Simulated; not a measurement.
**Run report: SnSe2, geometry relaxation (part 1 of 2)**

The run: geometry relaxation of SnSe2 (slab, 6 atoms in the cell). Method and program: DFT PBE+D3(BJ), scalar-relativistic, plane waves, PAW, no spin polarisation.

The structure derives from an entry of the Crystallography Open Database.

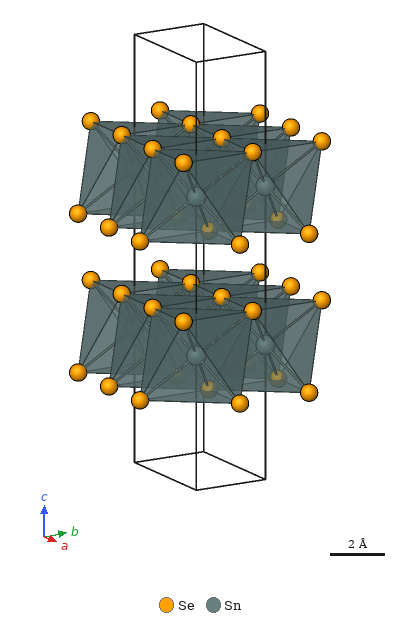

*The structure as given in the input (polyhedral view of the 2 × 1 repeat of the cell, with the vacuum cut short, seen slightly off an axis; polyhedra are completed across the faces of the cell).*

Summary:

- outcome: converged
- electrons treated: 92
- free energy: −33928.5505 eV
- work function, top face: 5.59 eV
- work function, bottom face: 5.59 eV
- Fermi energy: 1.426 eV
- gap on the k-point mesh: 0.73 eV
- final volume: 308.77 Å³
- work function (upper face): 5.59 eV
- largest force (length of the vector) at the end: 0.001 eV/Å
- hardware: 1 thread of Intel Xeon @ 2.70GHz, 189 GiB of memory available, shared host
- wall time: 94 s
- peak memory: 0.58 GiB

Input:
```yaml
crystal:
  lattice:
    - [3.8380776313, 0.0, 0.0]
    - [-1.9190388156, 3.3238727304, 0.0]
    - [0.0, 0.0, 24.2035581973]
  atoms:
    - { symbol: Se, position: [0.6666666667, 0.3333333333, 0.309871794] }
    - { symbol: Sn, position: [0.0, 0.0, 0.3757480516] }
    - { symbol: Se, position: [0.3333333333, 0.6666666667, 0.4416243093] }
    - { symbol: Se, position: [0.6666666667, 0.3333333333, 0.5583756907] }
    - { symbol: Sn, position: [0.0, 0.0, 0.6242519484] }
    - { symbol: Se, position: [0.3333333333, 0.6666666667, 0.690128206] }
basis:
  ecutwfc: 420
kpoints:
  mp_grid: { grid: [9, 9, 1] }
hamiltonian:
  xc: pbe
  dispersion: d3bj
scf:
  occupations: { method: gaussian, width: 0.05 }
output:
  forces: true
  eigenvalues: true
relax:
  adjacent_minimum: "off"
  f_tol: 0.02
  max_steps: 60
efield:
  axis: 3
  dipole_correction: true
```

Run as:
```bash
dft run input.yaml --threads 1 --pin off --max-ram 2560MiB --backend cpu --events-out ev --progress --plain --runs-dir out
```

Log:
```
Engine: dft, x86_64-unknown-linux-gnu
Pseudopotentials: kind: paw
Pseudopotential: Se, paw, valence charge 16, recommended cutoff 420 eV (normal), Se.paw
Pseudopotential: Sn, paw, valence charge 14, recommended cutoff 420 eV (normal), Sn.paw
Functional definition: PBE
  parameter kappa = 0.804
  parameter beta = 0.06672455060314922
  exchange = pbe_x(kappa = kappa, mu = beta*pi^2/3)
  correlation = pbe_c(beta = beta)
Crystal: 6 atoms, lattice volume = 308.772 Å³
Basis set: ecut = 420 eV, 6021 PW (Γ), exchange–correlation on 54×54×324 points (8 copies of the dense FFT grid, shifted against one another)
Bands: 56, of which v1, the nominal top of the filled ones, is band 46 counted from 1 (45 counted from 0)
Symmetry: 6 space group operations
k-points: 12 of 81 (time reversal used)
Non-local potential: Se, projectors of the file, l = 0: 2, l = 1: 2, l = 2: 3, l = 3: 1
Non-local potential: Sn, projectors of the file, l = 0: 2, l = 1: 2, l = 2: 2, l = 3: 2
PAW form: soft (Blöchl's): semilocal exchange-correlation on the pseudo side does not see the compensation charge
PAW one-centre angular grid: Se, 590 points (default); XC on 64 Gauss nodes
PAW one-centre angular grid: Sn, 590 points (default); XC on 64 Gauss nodes
Initial density: superposition of atomic densities (neutral atoms: chi_scale 0, normalization atom), corrected by the library's trained network
Initial wavefunctions: pseudopotential atomic-orbital guess
Functional: x = pbe(κ = 0.804, μ = 0.2195149727645171), c = pbe(β = 0.06672455060314922)
SCF iter   1: F=—  HF=-33928.554069 eV  |F-HF|=—  |Δ(HF+E_count)|=         —  Δρ=1.28e-3  dr2=4.02e-2  ethr=1.77e-3  p=0.000 e·Å  D=1.24e-13 V/Å  ΔV_dip=-0.00 eV  dr2_dipole=9.25e-9  V_vac-E_F(+/−)=5.50/5.50 eV  ⟨swp⟩=7.6  Hψ=2759  notcnv=0  defer=9
efield: sawtooth ramp at fractional position 0.9500 (placed from the atoms, in the widest stretch of the axis that holds none; the zero of the levels goes with the place), width 0.1000; the density the first Hamiltonian is built on has a dipole p = 0.000 e·Å; the dipole correction subtracts the counter field D = 1.24e-13 V/Å, which shifts the + side's vacuum level by -0.00 eV against the − side's; the planar-averaged density in the ramp window peaks in size at 5.2e-5 e/Å³
preconditioner: auto → Resta (q_TF=auto, 2.230 Å⁻¹)  ε∞=1.9  [insulator: Δε(μ)=0.728 eV  Ē_g=15.888 eV  σ=0.050 eV  W_gap=1.00  n_scr=70 (ndim 8)  ℏωp=15.2 eV  f_vac=0.500  D(μ)=0.00/eV (n_scr^D=0)  ε∞_Penn≈1.9  vacuum switching on, ρ_ref=1.8e-2 e/Å³]
SCF iter   2: F=—  HF=-33928.559265 eV  |F-HF|=—  |Δ(HF+E_count)|=   5.20e-3  Δρ=1.79e-3  dr2=9.52e-2  ethr=4.37e-5  p=-0.000 e·Å  D=-2.78e-5 V/Å  ΔV_dip=0.00 eV  dr2_dipole=1.09e-7  V_vac-E_F(+/−)=5.73/5.73 eV  ⟨swp⟩=2.8  Hψ=1065  notcnv=0  defer=51
SCF iter   3: F=—  HF=-33928.549851 eV  |F-HF|=—  |Δ(HF+E_count)|=   9.41e-3  Δρ=4.24e-4  dr2=1.60e-3  ethr=4.37e-5  p=0.000 e·Å  D=1.20e-5 V/Å  ΔV_dip=-0.00 eV  dr2_dipole=1.58e-8  V_vac-E_F(+/−)=5.59/5.59 eV  ⟨swp⟩=2.1  Hψ=778  notcnv=0  defer=51
SCF iter   4: F=—  HF=-33928.550115 eV  |F-HF|=—  |Δ(HF+E_count)|=   2.65e-4  Δρ=2.05e-4  dr2=8.41e-5  ethr=1.74e-6  p=-0.000 e·Å  D=-2.07e-5 V/Å  ΔV_dip=0.00 eV  dr2_dipole=7.18e-8  V_vac-E_F(+/−)=5.60/5.60 eV  ⟨swp⟩=2.1  Hψ=823  notcnv=0  defer=51
SCF iter   5: F=—  HF=-33928.550235 eV  |F-HF|=—  |Δ(HF+E_count)|=   1.19e-4  Δρ=5.97e-5  dr2=8.15e-6  ethr=1.09e-8  p=0.000 e·Å  D=8.88e-5 V/Å  ΔV_dip=-0.00 eV  dr2_dipole=1.09e-6  V_vac-E_F(+/−)=5.59/5.59 eV  ⟨swp⟩=11.3  Hψ=3677  notcnv=0
SCF iter   6: F=—  HF=-33928.550242 eV  |F-HF|=—  |Δ(HF+E_count)|=   7.15e-6  Δρ=2.98e-5  dr2=2.63e-5  ethr=8.86e-9  p=-0.001 e·Å  D=-3.63e-4 V/Å  ΔV_dip=0.01 eV  dr2_dipole=1.84e-5  V_vac-E_F(+/−)=5.60/5.59 eV  ⟨swp⟩=2.0  Hψ=933  notcnv=0  recentre
iter 7 did not close the SCF: its close was put off until two iterations running show no level that it waits for move by more than its bar (scf_convergence_deferred on its scf_iter line)
SCF iter   7: F=-33928.550227 eV  HF=-33928.550240 eV  |F-HF|=1.26e-5  |Δ(HF+E_count)|=   2.04e-6  Δρ=1.64e-5  dr2=7.77e-6  ethr=8.86e-9  p=0.000 e·Å  D=1.98e-4 V/Å  ΔV_dip=-0.00 eV  dr2_dipole=5.42e-6  V_vac-E_F(+/−)=5.59/5.59 eV  ⟨swp⟩=7.1  Hψ=2418  notcnv=0
iter 8 did not close the SCF: its close was put off until two iterations running show no level that it waits for move by more than its bar (scf_convergence_deferred on its scf_iter line)
SCF iter   8: F=-33928.550239 eV  HF=-33928.550239 eV  |F-HF|=3.69e-7  |Δ(HF+E_count)|=   1.11e-6  Δρ=5.50e-6  dr2=5.70e-8  ethr=8.45e-9  p=-0.000 e·Å  D=-1.09e-6 V/Å  ΔV_dip=0.00 eV  dr2_dipole=1.10e-10  V_vac-E_F(+/−)=5.59/5.59 eV  ⟨swp⟩=5.4  Hψ=2203  notcnv=0
iter 9 did not close the SCF: its close was put off until two iterations running show no level that it waits for move by more than its bar (scf_convergence_deferred on its scf_iter line)
SCF iter   9: F=-33928.550239 eV  HF=-33928.550239 eV  |F-HF|=4.88e-9  |Δ(HF+E_count)|=   3.80e-7  Δρ=8.14e-7  dr2=2.04e-9  ethr=6.20e-11  p=-0.000 e·Å  D=-2.11e-9 V/Å  ΔV_dip=0.00 eV  dr2_dipole=1.69e-11  V_vac-E_F(+/−)=5.59/5.59 eV  ⟨swp⟩=4.2  Hψ=1969  notcnv=0
iter 10 did not close the SCF: its close was put off until two iterations running show no level that it waits for move by more than its bar (scf_convergence_deferred on its scf_iter line)
SCF iter  10: F=-33928.550239 eV  HF=-33928.550239 eV  |F-HF|=1.10e-9  |Δ(HF+E_count)|=   5.33e-9  Δρ=2.84e-7  dr2=1.91e-10  ethr=2.22e-12  p=-0.000 e·Å  D=-2.32e-8 V/Å  ΔV_dip=0.00 eV  dr2_dipole=3.85e-13  V_vac-E_F(+/−)=5.59/5.59 eV  ⟨swp⟩=1.8  Hψ=1976  notcnv=0
SCF iter  11: F=-33928.550239 eV  HF=-33928.550239 eV  |F-HF|=2.91e-11  |Δ(HF+E_count)|=   1.03e-9  Δρ=1.04e-7  dr2=1.15e-10  ethr=1.00e-12  p=0.000 e·Å  D=5.90e-8 V/Å  ΔV_dip=-0.00 eV  dr2_dipole=7.53e-15  V_vac-E_F(+/−)=5.59/5.59 eV  ⟨swp⟩=1.3  Hψ=1509  notcnv=0
SCF 1 converged in 11 iterations: F = -33928.550239 eV  dr2 = 1.15e-10
  greatest PAW one-centre occupation: 1.000 electrons in one spin orbital (limit 2), on the Se atom at site 2 (counted from 0), in its partial waves of l = 2
relax step   1: F+E_penalty+E_count = -33928.55023893 eV  Δ(F+E_penalty+E_count) = +0.000e0 eV  max|allowed force component| = 2.062e-2 eV/Å  Δτ_max = 0.0000 Å  (11 SCF iters, dr2 threshold 1.00e-5 eV, accepted)
Initial density: handed on by an earlier stage of this run
Initial wavefunctions: those handed on with the density
iter 1 solved again at ethr=7.13e-6 eV; its pass at ethr=3.10e-3 eV (dr2=6.56e-3 eV) is discarded
SCF iter   1: F=—  HF=-33928.550523 eV  |F-HF|=—  |Δ(HF+E_count)|=         —  Δρ=1.92e-3  dr2=6.58e-3  ethr=7.13e-6  p=0.000 e·Å  D=5.90e-8 V/Å  ΔV_dip=-0.00 eV  dr2_dipole=9.13e-15  V_vac-E_F(+/−)=5.58/5.58 eV  ⟨swp⟩=2.0  Hψ=2219  notcnv=0  defer=51
efield: sawtooth ramp at fractional position 0.9500 (handed on by an earlier solve), width 0.1000; the density the first Hamiltonian is built on has a dipole p = 0.000 e·Å; the dipole correction subtracts the counter field D = 5.90e-8 V/Å, which shifts the + side's vacuum level by -0.00 eV against the − side's; the planar-averaged density in the ramp window peaks in size at 4.4e-6 e/Å³
preconditioner: auto → Resta (q_TF=auto, 2.230 Å⁻¹)  ε∞=1.9  [insulator: Δε(μ)=0.716 eV  Ē_g=15.921 eV  σ=0.050 eV  W_gap=1.00  n_scr=70 (ndim 8)  ℏωp=15.2 eV  f_vac=0.503  D(μ)=0.00/eV (n_scr^D=0)  ε∞_Penn≈1.9  vacuum switching on, ρ_ref=1.8e-2 e/Å³]
SCF iter   2: F=—  HF=-33928.549924 eV  |F-HF|=—  |Δ(HF+E_count)|=   5.99e-4  Δρ=9.07e-4  dr2=3.88e-3  ethr=7.13e-6  p=0.000 e·Å  D=7.25e-8 V/Å  ΔV_dip=-0.00 eV  dr2_dipole=4.27e-13  V_vac-E_F(+/−)=5.55/5.55 eV  ⟨swp⟩=1.8  Hψ=693  notcnv=0  defer=51
SCF iter   3: F=—  HF=-33928.550430 eV  |F-HF|=—  |Δ(HF+E_count)|=   5.06e-4  Δρ=7.71e-4  dr2=9.21e-3  ethr=4.22e-6  p=-0.000 e·Å  D=-1.28e-7 V/Å  ΔV_dip=0.00 eV  dr2_dipole=4.29e-12  V_vac-E_F(+/−)=5.62/5.62 eV  ⟨swp⟩=2.0  Hψ=771  notcnv=0  defer=51  recentre
SCF iter   4: F=—  HF=-33928.549549 eV  |F-HF|=—  |Δ(HF+E_count)|=   8.80e-4  Δρ=1.66e-4  dr2=5.55e-5  ethr=4.22e-6  p=0.000 e·Å  D=1.57e-7 V/Å  ΔV_dip=-0.00 eV  dr2_dipole=1.17e-12  V_vac-E_F(+/−)=5.58/5.58 eV  ⟨swp⟩=1.9  Hψ=705  notcnv=0  defer=51
SCF iter   5: F=—  HF=-33928.549654 eV  |F-HF|=—  |Δ(HF+E_count)|=   1.05e-4  Δρ=3.43e-5  dr2=1.82e-6  ethr=6.03e-8  p=-0.000 e·Å  D=-3.40e-7 V/Å  ΔV_dip=0.00 eV  dr2_dipole=2.08e-11  V_vac-E_F(+/−)=5.58/5.58 eV  ⟨swp⟩=2.1  Hψ=850  notcnv=0  defer=51
SCF iter   6: F=—  HF=-33928.549655 eV  |F-HF|=—  |Δ(HF+E_count)|=   9.70e-7  Δρ=6.73e-6  dr2=1.30e-7  ethr=1.98e-9  p=0.000 e·Å  D=2.21e-6 V/Å  ΔV_dip=-0.00 eV  dr2_dipole=7.77e-10  V_vac-E_F(+/−)=5.58/5.58 eV  ⟨swp⟩=2.0  Hψ=1173  notcnv=0  defer=51
SCF iter   7: F=-33928.549655 eV  HF=-33928.549655 eV  |F-HF|=1.23e-8  |Δ(HF+E_count)|=   2.57e-8  Δρ=1.54e-6  dr2=1.61e-8  ethr=1.09e-10  p=-0.000 e·Å  D=-6.98e-6 V/Å  ΔV_dip=0.00 eV  dr2_dipole=7.30e-9  V_vac-E_F(+/−)=5.58/5.58 eV  ⟨swp⟩=12.2  Hψ=3121  notcnv=0
SCF 2 converged in 7 iterations: F = -33928.549655 eV  dr2 = 1.61e-8
relax step   2: F+E_penalty+E_count = -33928.54965497 eV  Δ(F+E_penalty+E_count) = +5.840e-4 eV  max|allowed force component| = 5.025e-2 eV/Å  Δτ_max = 0.0447 Å  (7 SCF iters, rejected (line search))
SCF iter   1: F=—  HF=-33928.550725 eV  |F-HF|=—  |Δ(HF+E_count)|=         —  Δρ=1.18e-3  dr2=2.51e-3  ethr=2.72e-5  p=-0.000 e·Å  D=-6.98e-6 V/Å  ΔV_dip=0.00 eV  dr2_dipole=7.71e-9  V_vac-E_F(+/−)=5.59/5.59 eV  ⟨swp⟩=4.1  Hψ=1489  notcnv=0  defer=51
efield: sawtooth ramp at fractional position 0.9500 (handed on by an earlier solve), width 0.1000; the density the first Hamiltonian is built on has a dipole p = -0.000 e·Å; the dipole correction subtracts the counter field D = -6.98e-6 V/Å, which shifts the + side's vacuum level by +0.00 eV against the − side's; the planar-averaged density in the ramp window peaks in size at 6.7e-6 e/Å³
preconditioner: auto → Resta (q_TF=auto, 2.230 Å⁻¹)  ε∞=1.9  [insulator: Δε(μ)=0.728 eV  Ē_g=15.923 eV  σ=0.050 eV  W_gap=1.00  n_scr=70 (ndim 8)  ℏωp=15.2 eV  f_vac=0.501  D(μ)=0.00/eV (n_scr^D=0)  ε∞_Penn≈1.9  vacuum switching on, ρ_ref=1.8e-2 e/Å³]
SCF iter   2: F=—  HF=-33928.550498 eV  |F-HF|=—  |Δ(HF+E_count)|=   2.28e-4  Δρ=5.60e-4  dr2=1.50e-3  ethr=2.73e-6  p=0.000 e·Å  D=1.87e-5 V/Å  ΔV_dip=-0.00 eV  dr2_dipole=4.74e-8  V_vac-E_F(+/−)=5.61/5.61 eV  ⟨swp⟩=1.4  Hψ=860  notcnv=0  defer=51
SCF iter   3: F=—  HF=-33928.550683 eV  |F-HF|=—  |Δ(HF+E_count)|=   1.86e-4  Δρ=4.74e-4  dr2=3.45e-3  ethr=1.63e-6  p=-0.000 e·Å  D=-4.78e-5 V/Å  ΔV_dip=0.00 eV  dr2_dipole=3.32e-7  V_vac-E_F(+/−)=5.57/5.57 eV  ⟨swp⟩=2.0  Hψ=721  notcnv=0  defer=51  recentre
SCF iter   4: F=—  HF=-33928.550352 eV  |F-HF|=—  |Δ(HF+E_count)|=   3.31e-4  Δρ=1.02e-4  dr2=2.28e-5  ethr=1.63e-6  p=0.000 e·Å  D=2.80e-5 V/Å  ΔV_dip=-0.00 eV  dr2_dipole=1.08e-7  V_vac-E_F(+/−)=5.59/5.59 eV  ⟨swp⟩=1.9  Hψ=705  notcnv=0  defer=51
SCF iter   5: F=—  HF=-33928.550451 eV  |F-HF|=—  |Δ(HF+E_count)|=   9.87e-5  Δρ=2.92e-5  dr2=2.76e-6  ethr=2.48e-8  p=-0.000 e·Å  D=-8.49e-5 V/Å  ΔV_dip=0.00 eV  dr2_dipole=1.05e-6  V_vac-E_F(+/−)=5.59/5.59 eV  ⟨swp⟩=2.3  Hψ=816  notcnv=0  defer=51
SCF iter   6: F=—  HF=-33928.550452 eV  |F-HF|=—  |Δ(HF+E_count)|=   1.53e-6  Δρ=1.96e-5  dr2=9.46e-6  ethr=3.00e-9  p=0.000 e·Å  D=2.15e-4 V/Å  ΔV_dip=-0.01 eV  dr2_dipole=6.59e-6  V_vac-E_F(+/−)=5.59/5.59 eV  ⟨swp⟩=2.0  Hψ=775  notcnv=0  defer=51  recentre
SCF iter   7: F=—  HF=-33928.550451 eV  |F-HF|=—  |Δ(HF+E_count)|=   1.17e-6  Δρ=1.36e-5  dr2=6.61e-7  ethr=3.00e-9  p=-0.000 e·Å  D=-4.43e-5 V/Å  ΔV_dip=0.00 eV  dr2_dipole=2.83e-7  V_vac-E_F(+/−)=5.59/5.59 eV  ⟨swp⟩=2.0  Hψ=721  notcnv=0  defer=51
SCF iter   8: F=-33928.550451 eV  HF=-33928.550451 eV  |F-HF|=6.79e-9  |Δ(HF+E_count)|=   1.35e-7  Δρ=2.57e-6  dr2=2.27e-8  ethr=1.09e-10  p=-0.000 e·Å  D=-7.15e-6 V/Å  ΔV_dip=0.00 eV  dr2_dipole=7.92e-9  V_vac-E_F(+/−)=5.59/5.59 eV  ⟨swp⟩=10.3  Hψ=2974  notcnv=0
SCF 3 converged in 8 iterations: F = -33928.550451 eV  dr2 = 2.27e-8
relax step   3: F+E_penalty+E_count = -33928.55045145 eV  Δ(F+E_penalty+E_count) = -2.125e-4 eV  max|allowed force component| = 6.511e-4 eV/Å  Δτ_max = 0.0165 Å  (8 SCF iters, accepted)
```
